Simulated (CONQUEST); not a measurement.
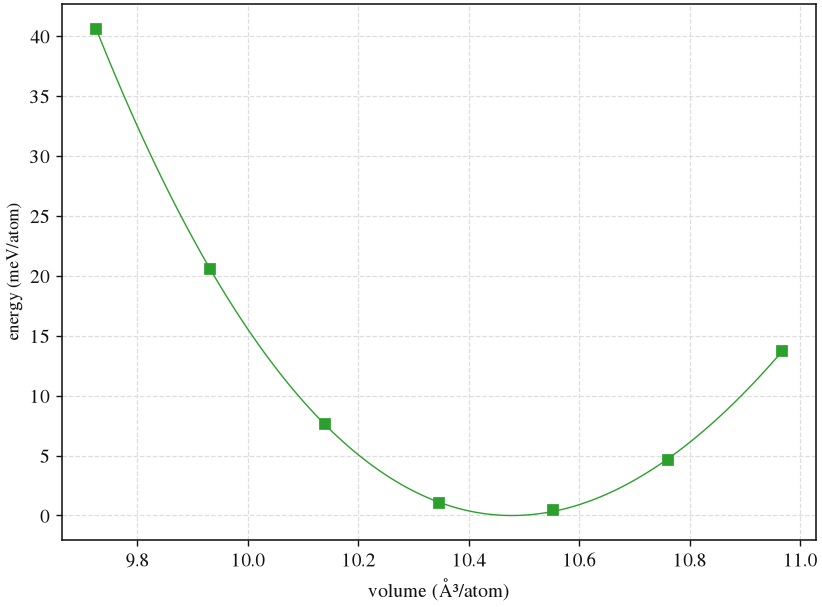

The picture above shows the energy against volume.

How it was computed, with CONQUEST 1.3: DFT in numerical atomic orbitals with pseudopotentials, no spin polarisation; energies at scaled volumes of the given cell, shape and fractions fixed, counted from the fit's minimum, third-order Birch-Murnaghan fit. Level: PBEsol.

### For which of these solids was it computed?
A. SiC, F-43m (No. 216)
B. As, R-3m (No. 166)
C. SnO, P4/nmm (No. 129)

A, SiC: energy from 0.43 meV/atom to 40.60 meV/atom, V0 10.48 Å³/atom, B0 209 GPa. The others give: As, energy from 0.20 meV/atom to 42.48 meV/atom, V0 22.1 Å³/atom, B0 75.2 GPa; SnO, energy from 0.28 meV/atom to 43.56 meV/atom, V0 18.24 Å³/atom, B0 91.1 GPa.

For As, limits of the calculation: shape and atomic fractions are frozen while scaling, which makes layered, chain and framework solids too stiff.

For SnO, limits of the calculation: shape and atomic fractions are frozen while scaling, which makes layered, chain and framework solids too stiff.

Time and hardware: 3 timed runs behind this (PBEsol equation of state) needed 5.7 to 32 min of wall time each, on one thread of various AMD EPYC and Intel Xeon processors. The hosts were shared with other jobs, which can slow a run.
